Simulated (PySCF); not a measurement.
**C2H6B (SMILES [BH]CC) at UPBE0/def2-TZVP**

Aim: the vertical ionisation energy of C2H6B at UPBE0/def2-TZVP, from 2 runs. The job is set up through a Python script.

The calculation is run with PySCF 2.14.0.

### 1 The structure to begin with

C2H6B: 9 atoms, total charge 0, spin state doublet. SMILES: `[BH]CC`. The coordinates come from a PBE0-D4/def2-TZVP relaxation. This is one conformer, not always the lowest.

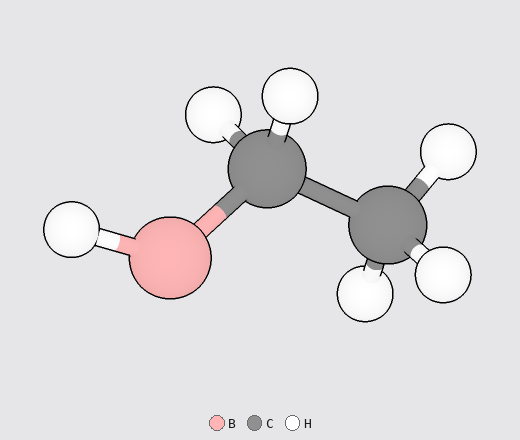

The structure, seen from a chosen angle (boron pink, carbon grey, hydrogen white).

### 2 The energy at UPBE0/def2-TZVP

run.py reads:

```python
from pyscf import gto, dft

molecule = gto.M(
    atom='''
B     -2.674529     0.977555    -1.178433
C      0.146454     0.655546    -0.568052
C      0.953745    -1.382335     1.301265
H     -3.619959     2.470250    -2.589492
H      1.097364     0.398732    -2.405999
H      0.809937     2.534501     0.046298
H      3.001452    -1.410114     1.566205
H      0.372843    -3.252219     0.650255
H      0.079746    -1.079034     3.145638
''',
    unit='bohr',
    verbose=3,
    basis='def2-tzvp',
    max_memory=1860,
    spin=1,
)

mf = dft.UKS(molecule)
mf.xc = 'pbe0'
mf.conv_tol = 1e-10
mf.grids.level = 0
mf.kernel()
if not mf.converged:
    mf = mf.newton().run(mf.mo_coeff, mf.mo_occ)

energy = mf.e_tot
print('Final energy', energy)
```

Run with:

```console
$ OMP_NUM_THREADS=1 python run.py
```

Standard output:

```text
WARN: HOMO -0.147882741875112 >= LUMO -0.147882741875115

converged SCF energy = -104.480899144824  <S^2> = 0.75208871  2S+1 = 2.0020876
Final energy -104.4808991448239
```

It took 8.4 s on 1 thread of Arm Neoverse V1, shared host; peak memory 0.42 GiB.

### 3 The singlet cation

calc.py reads:

```python
from pyscf import gto, dft

mol = gto.M(
    atom='''
B     -1.415300     0.517300    -0.623600
C      0.077500     0.346900    -0.300600
C      0.504700    -0.731500     0.688600
H     -1.915600     1.307200    -1.370300
H      0.580700     0.211000    -1.273200
H      0.428600     1.341200     0.024500
H      1.588300    -0.746200     0.828800
H      0.197300    -1.721000     0.344100
H      0.042200    -0.571000     1.664600
''',
    max_memory=1860,
    charge=1,
    basis='def2-tzvp',
    verbose=4,
)

mf = dft.RKS(mol, xc='pbe0')
mf.grids.level = 0
mf.conv_tol = 1e-10
mf.kernel()
if not mf.converged:
    mf = mf.newton().run(mf.mo_coeff, mf.mo_occ)

e_final = mf.e_tot
print('E = %.10f Eh' % e_final)
```

Run with:

```console
$ OMP_NUM_THREADS=1 python calc.py
```

Standard output:

```text
PySCF version 2.14.0

[INPUT] num. atoms = 9
[INPUT] num. electrons = 22
[INPUT] charge = 1
[INPUT] spin (= nelec alpha-beta = 2S) = 0
[INPUT] symmetry False subgroup None
[INPUT] Mole.unit = angstrom
[INPUT] Symbol           X                Y                Z      unit          X                Y                Z       unit  Magmom
[INPUT]  1 B     -1.415300000000   0.517300000000  -0.623600000000 AA   -2.674529384097   0.977555324238  -1.178433211279 Bohr   0.0
[INPUT]  2 C      0.077500000000   0.346900000000  -0.300600000000 AA    0.146453774654   0.655545992612  -0.568051673044 Bohr   0.0
[INPUT]  3 C      0.504700000000  -0.731500000000   0.688600000000 AA    0.953744775068  -1.382334660119   1.301265409376 Bohr   0.0
[INPUT]  4 H     -1.915600000000   1.307200000000  -1.370300000000 AA   -3.619959364217   2.470249990031  -2.589491708492 Bohr   0.0
[INPUT]  5 H      0.580700000000   0.211000000000  -1.273200000000 AA    1.097363960535   0.398732212283  -2.405999301796 Bohr   0.0
[INPUT]  6 H      0.428600000000   1.341200000000   0.024500000000 AA    0.809936616989   2.534500678267   0.046298290052 Bohr   0.0
[INPUT]  7 H      1.588300000000  -0.746200000000   0.828800000000 AA    3.001452003647  -1.410113634150   1.566205012040 Bohr   0.0
[INPUT]  8 H      0.197300000000  -1.721000000000   0.344100000000 AA    0.372842964377  -3.252218660376   0.650254759463 Bohr   0.0
[INPUT]  9 H      0.042200000000  -0.571000000000   1.664600000000 AA    0.079746442457  -1.079033617127   3.145638106951 Bohr   0.0

nuclear repulsion = 63.1540652657627
number of shells = 57
number of NR pGTOs = 186
number of NR cGTOs = 129
basis = def2-tzvp
ecp = {}

******** <class 'pyscf.dft.rks.RKS'> ********
method = RKS
initial guess = minao
damping factor = 0
level_shift factor = 0
DIIS = <class 'pyscf.scf.diis.CDIIS'>
diis_start_cycle = 1
diis_space = 8
diis_damp = 0
SCF conv_tol = 1e-10
SCF conv_tol_grad = None
SCF max_cycles = 50
direct_scf = True
direct_scf_tol = 1e-13
XC library pyscf.dft.libxc version 7.0.0
    S. Lehtola, C. Steigemann, M. J.T. Oliveira, and M. A.L. Marques.,  SoftwareX 7, 1–5 (2018)
XC functionals = pbe0
radial grids:
    Treutler-Ahlrichs [JCP 102, 346 (1995); DOI:10.1063/1.469408] (M4) radial grids

becke partition: Becke, JCP 88, 2547 (1988); DOI:10.1063/1.454033
pruning grids: <function nwchem_prune>
grids dens level: 0
symmetrized grids: False
atomic radii adjust function: <function treutler_atomic_radii_adjust>
small_rho_cutoff = 0
Set gradient conv threshold to 1e-05
Initial guess from minao.
tot grids = 6984
init E= -104.488170360454
  HOMO = -0.370924104524352  LUMO = -0.147882722719949  gap/eV = 6.06927
cycle= 1 E= -104.142668862661  delta_E= 0.346  |g|= 0.369  |ddm|=  1.9
  HOMO = -0.522353785301453  LUMO = -0.428025583854248  gap/eV = 2.56680
cycle= 2 E= -104.105076503068  delta_E= 0.0376  |g|= 0.524  |ddm|= 0.709
  HOMO = -0.571852403165133  LUMO = -0.379940865580025  gap/eV = 5.22218
cycle= 3 E= -104.188441698422  delta_E= -0.0834  |g|= 0.0516  |ddm|= 0.373
  HOMO = -0.568608601703352  LUMO = -0.370545874082623  gap/eV = 5.38956
cycle= 4 E= -104.189099431447  delta_E= -0.000658  |g|= 0.0223  |ddm|= 0.0468
  HOMO = -0.567124600341899  LUMO = -0.371731892357582  gap/eV = 5.31691
cycle= 5 E= -104.189217838638  delta_E= -0.000118  |g|= 0.00518  |ddm|= 0.0153
  HOMO = -0.567335327899702  LUMO = -0.371912887719756  gap/eV = 5.31772
cycle= 6 E= -104.18922440881  delta_E= -6.57e-06  |g|= 0.000965  |ddm|= 0.00393
  HOMO = -0.567252298459938  LUMO = -0.371765509160825  gap/eV = 5.31947
cycle= 7 E= -104.189224675551  delta_E= -2.67e-07  |g|= 0.000346  |ddm|= 0.000909
  HOMO = -0.567294357124234  LUMO = -0.371829673592227  gap/eV = 5.31886
cycle= 8 E= -104.189224719551  delta_E= -4.4e-08  |g|= 6.28e-05  |ddm|= 0.000317
  HOMO = -0.567287123242772  LUMO = -0.371826037231678  gap/eV = 5.31877
cycle= 9 E= -104.189224721585  delta_E= -2.03e-09  |g|= 1.31e-05  |ddm|= 8.26e-05
  HOMO = -0.567285074649425  LUMO = -0.371826379534381  gap/eV = 5.31870
cycle= 10 E= -104.189224721677  delta_E= -9.21e-11  |g|= 2.69e-06  |ddm|= 2.01e-05
  HOMO = -0.567285755704919  LUMO = -0.371826097335163  gap/eV = 5.31873
Extra cycle  E= -104.189224721678  delta_E= -1.02e-12  |g|= 2.8e-06  |ddm|= 4.5e-06
converged SCF energy = -104.189224721678
E = -104.1892247217 Eh
```

Run time: 5.1 s. Hardware: 1 thread of Arm Neoverse V1, shared host; peak memory 0.42 GiB.

### 4 Outcome

At UPBE0/def2-TZVP:

| quantity | value |
| --- | --- |
| doublet C2H6B: total energy | -104.48090 Eh |
| doublet C2H6B: dipole moment | 1.20 D |
| doublet C2H6B: HOMO energy (highest over α and β) | -5.44 eV |
| doublet C2H6B: LUMO energy (lowest over α and β) | -1.51 eV |
| doublet C2H6B: ⟨S²⟩ | 0.752 |
| singlet cation: total energy | -104.18922 Eh |
| singlet cation: HOMO energy | -15.44 eV |
| singlet cation: LUMO energy | -10.12 eV |
| singlet cation: HOMO–LUMO gap | 5.32 eV |
| vertical ionisation energy (to the singlet cation) | 7.937 eV |

In words: The vertical ionisation energy comes to 7.94 eV (183 kcal/mol). Only the singlet of the ionised species was computed; a triplet could lie lower. Mulliken charges (doublet C2H6B) run from -0.34 on C3 to +0.14 on H6; they depend strongly on the basis.
